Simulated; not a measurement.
# Surface and inner atoms of Ta: density of states

A free-standing slab of Ta with (100) faces, 10 atomic layers thick. Calculated with the PBEsol functional (a plane-wave cutoff of 420 eV and 12 × 12 × 1 k-points). Curves are smoothed (Gaussian, σ = 0.15 eV).

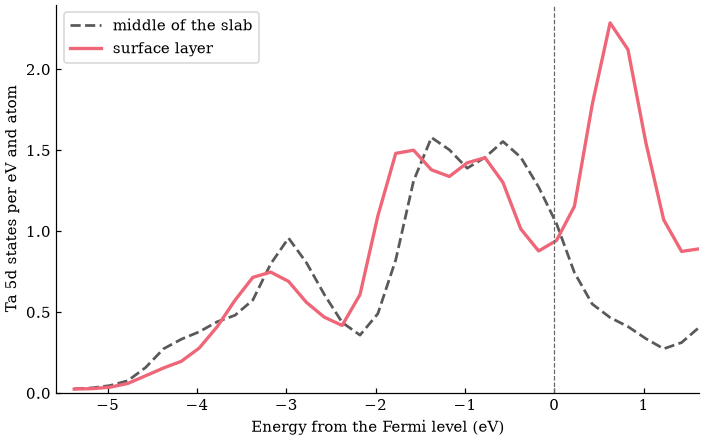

In the range drawn the filled Ta 5d states of a surface atom lie at −1.75 eV on average, those of an atom in the middle of the slab at −1.72 eV. At the Fermi level the surface atom has 0.93 Ta 5d states per eV, the inner one 1.1.

The run has no spin–orbit coupling, which matters for Ta. So thin a slab has no true bulk in its middle.

Run time: 74 s on 4 threads of AMD EPYC (Zen 3), shared host (SCF, states at listed k-points, fields at the nuclei and DOS, PBEsol, Ta, 10 atoms, k-mesh 12×12×1, cutoff 420 eV).
